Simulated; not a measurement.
# KI: thermal expansion from first principles

KI (space group Fm3̄m, No. 225), a = 7.092 Å. Computed with r²SCAN phonons from the program in the quasi-harmonic approximation.

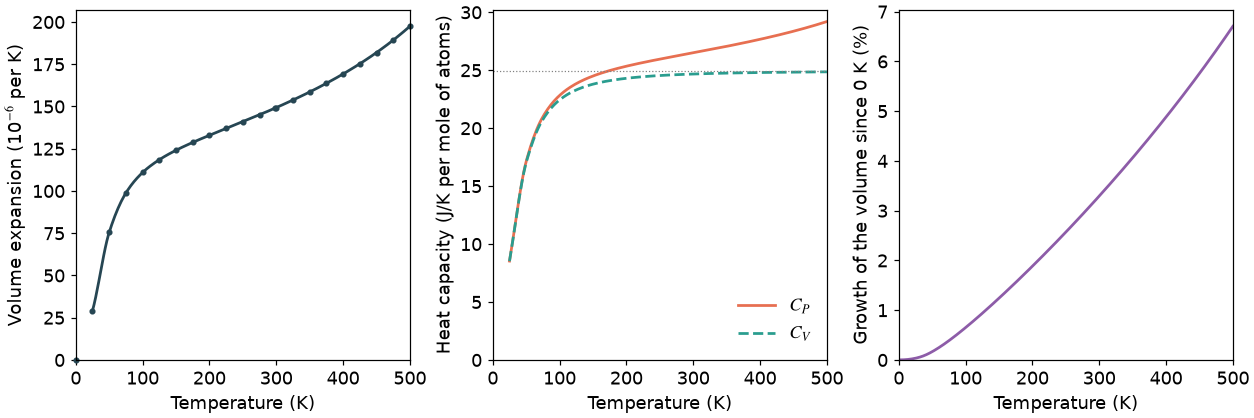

At 300 K the volume grows by 149.3 × 10⁻⁶ per kelvin, which is 49.8 × 10⁻⁶ for a length. At 500 K the heat capacity at constant pressure exceeds that at constant volume by 4.3 J/K per mole of atoms. From 0 to 500 K the volume grows by 6.70 % in all. These are quasi-harmonic values: phonons at several volumes, no other anharmonic effects.

The run (DFPT phonons and thermal expansion, r2SCAN, KI, 2 atoms, k-mesh 8×8×8, cutoff 580 eV, q-mesh 2×2×2) took 40 min on 4 threads of Arm Neoverse V1, shared host.
